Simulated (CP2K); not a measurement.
**A series of single points on MgSe**

System: MgSe (Fm-3m, 2 atoms in the cell).
Method: Kohn-Sham DFT of a periodic cell, PBEsol, GTH-PBE with UZH-TZVP basis, no spin polarisation (CP2K 2026.2).

The 6 runs differ only in the geometry, by an even scaling of the cell at fixed fractional positions. The structure derives from an entry of the Crystallography Open Database.

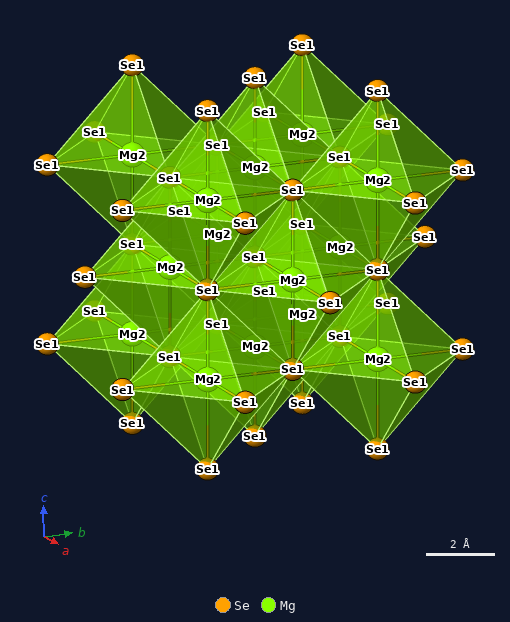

Figure 1. The structure of run 4 (polyhedral view of the cell 4 times as large as that of the calculation, set on its symmetry axes, seen slightly off an axis; polyhedra are completed across the faces of the cell; atoms are numbered from 1 in the order of the input).

## Input of run 4
```
&GLOBAL
  PROJECT mgse_eos
  RUN_TYPE ENERGY_FORCE
  PRINT_LEVEL LOW
&END GLOBAL
&FORCE_EVAL
  METHOD QS
  STRESS_TENSOR ANALYTICAL
  &DFT
    BASIS_SET_FILE_NAME BASIS_MOLOPT_UZH
    POTENTIAL_FILE_NAME POTENTIAL_UZH
    WFN_RESTART_FILE_NAME previous-RESTART.kp
    &MGRID
      CUTOFF 1400
      REL_CUTOFF 60
      NGRIDS 4
    &END MGRID
    &QS
      METHOD GPW
      EPS_DEFAULT 1.0E-10
    &END QS
    &KPOINTS
      SCHEME MONKHORST-PACK 8 8 8
      GAMMA_CENTERED T
      SYMMETRY T
      SYMMETRY_BACKEND SPGLIB
    &END KPOINTS
    &SCF
      SCF_GUESS RESTART
      EPS_SCF 1.0E-6
      MAX_SCF 100
      ADDED_MOS 10
      CHOLESKY OFF
      EPS_EIGVAL 1.0E-7
      &DIAGONALIZATION ON
        ALGORITHM STANDARD
      &END DIAGONALIZATION
      &MIXING ON
        METHOD BROYDEN_MIXING
        ALPHA 0.4
        BETA 1.5
        NBUFFER 8
      &END MIXING
      &SMEAR ON
        METHOD FERMI_DIRAC
        ELECTRONIC_TEMPERATURE 580.23
      &END SMEAR
    &END SCF
    &XC
      &XC_FUNCTIONAL
        &GGA_X_PBE_SOL
        &END GGA_X_PBE_SOL
        &GGA_C_PBE_SOL
        &END GGA_C_PBE_SOL
      &END XC_FUNCTIONAL
    &END XC
    &PRINT
      &KPOINTS ON
      &END KPOINTS
      &MULLIKEN ON
      &END MULLIKEN
      &MO ON
        ENERGIES T
        OCCUPATION_NUMBERS T
        &EACH
          QS_SCF 0
        &END EACH
        ADD_LAST NUMERIC
      &END MO
    &END PRINT
  &END DFT
  &SUBSYS
    &CELL
      A 3.8799658946 0.0000000000 0.0000000000
      B 1.9399829473 3.3601490306 0.0000000000
      C 1.9399829473 1.1200496769 3.1679788872
      PERIODIC XYZ
    &END CELL
    &COORD
      SCALED
      Se  0.5000000000 0.5000000000 0.5000000000
      Mg  0.0000000000 0.0000000000 0.0000000000
    &END COORD
    &KIND Se
      BASIS_SET TZVP-MOLOPT-PBE-GTH-q6
      POTENTIAL GTH-PBE-q6
    &END KIND
    &KIND Mg
      BASIS_SET TZVP-MOLOPT-PBE-GTH-q10
      POTENTIAL GTH-PBE-q10
    &END KIND
    &PRINT
      &ATOMIC_COORDINATES ON
      &END ATOMIC_COORDINATES
      &CELL ON
      &END CELL
    &END PRINT
  &END SUBSYS
  &PRINT
    &FORCES ON
    &END FORCES
    &STRESS_TENSOR ON
    &END STRESS_TENSOR
  &END PRINT
&END FORCE_EVAL
```

Command:
```bash
OMP_NUM_THREADS=1 cp2k.psmp -i mgse_eos.inp -o mgse_eos.out
```

Lattice vectors (Å) and fractional positions of run 4:
```
   3.879966    0.000000    0.000000
   1.939983    3.360149    0.000000
   1.939983    1.120050    3.167979
Se  0.500000  0.500000  0.500000
Mg  0.000000  0.000000  0.000000
```

Run 5 differs from it as follows:
```diff
-      A 3.8799658946 0.0000000000 0.0000000000
-      B 1.9399829473 3.3601490306 0.0000000000
-      C 1.9399829473 1.1200496769 3.1679788872
+      A 3.9051611843 0.0000000000 0.0000000000
+      B 1.9525805922 3.3819687916 0.0000000000
+      C 1.9525805922 1.1273229306 3.1885507551
```

## Results, with one run withheld

| run | volume per atom (Å³) | free energy per atom, from the lowest run given (meV) | pressure (GPa) | gap on the mesh (eV) |
| --- | --- | --- | --- | --- |
| 1 | 19.031 | 41.52 | 7.48 | 1.66 |
| 2 | 19.436 | 24.96 | 5.65 | 1.64 |
| 3 | 19.841 | 12.79 | 4.00 | 1.61 |
| 4 | 20.651 | 0.00 | 1.15 | 1.55 |
| 5 | 21.056 | ? | ? | ? |
| 6 | 21.461 | 0.28 | −1.18 | 1.50 |

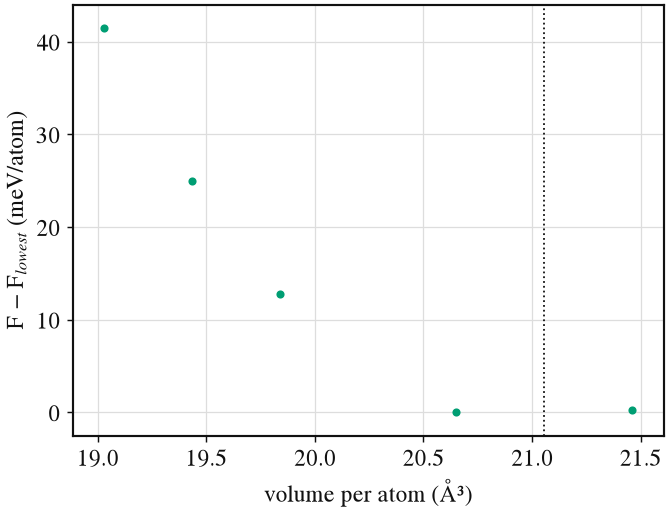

Figure 2. Free energy per atom of the runs given; the dotted line marks run 5.

Estimate the energy of run 5 from the others.

A cubic polynomial in V^(−2/3) (the Birch–Murnaghan form), fitted to the 5 runs given, misses them by under 0.01 meV per atom. With x = V^(−2/3) − 0.13548 Å⁻², it reads F = 8.0231 + 4433.4 x + 5.2539e+05 x² + 1.8511e+05 x³ (meV per atom). At run 5 it gives −1.34 meV per atom, and the run itself gives −1.34. The slope of the fit gives a pressure −dF/dV of −0.07 GPa there, and the run prints −0.07 GPa. The fit has its minimum at 21.030 Å³ per atom, where V d²F/dV² gives 61 GPa: the bulk modulus at this level, since symmetry fixes the shape and the positions. The gap on the mesh goes, without turning, from 1.66 eV in run 1 to 1.50 eV in run 6; run 5 has 1.52 eV. These are gaps of this functional on this mesh, which can miss the band edges; they aren't the measured gap.

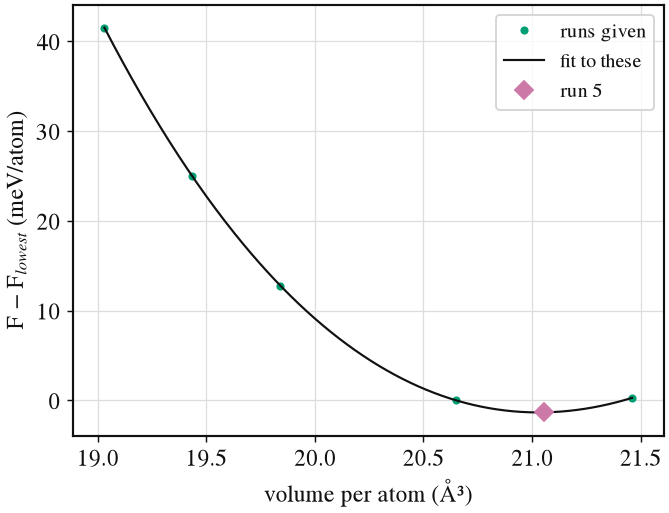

Figure 3. The fit and the withheld run.

## Some lines of the output (run 5)
```
[...]
 CELL_REF| Volume [angstrom^3]:                                        42.111615
                        Smear method:                                FERMI_DIRAC
  Step     Update method      Time    Convergence         Total energy    Change
  Fermi energy:                                                 0.20328539516487
  Total energy:                                               -72.66637658731156
  Total energy (extrapolated to T->0):                        -72.66637658711716
 MO| E(Fermi):            0.203285 a.u.          5.531677 eV
 MO| Band gap:            0.167530 a.u.          4.558718 eV
 MO| Band gap:            0.136540 a.u.          3.715435 eV
 MO| Band gap:            0.140169 a.u.          3.814197 eV
 MO| Band gap:            0.159082 a.u.          4.328842 eV
 MO| Band gap:            0.177970 a.u.          4.842822 eV
 MO| Band gap:            0.205051 a.u.          5.579732 eV
 MO| Band gap:            0.217285 a.u.          5.912615 eV
```

Cost: 6 timed runs behind this (PBEsol single point; inputs of 2 atoms) took 25 to 40 s of wall time each (median 31 s), on one thread of Arm Neoverse V1. The hosts were shared, so the times are rough.
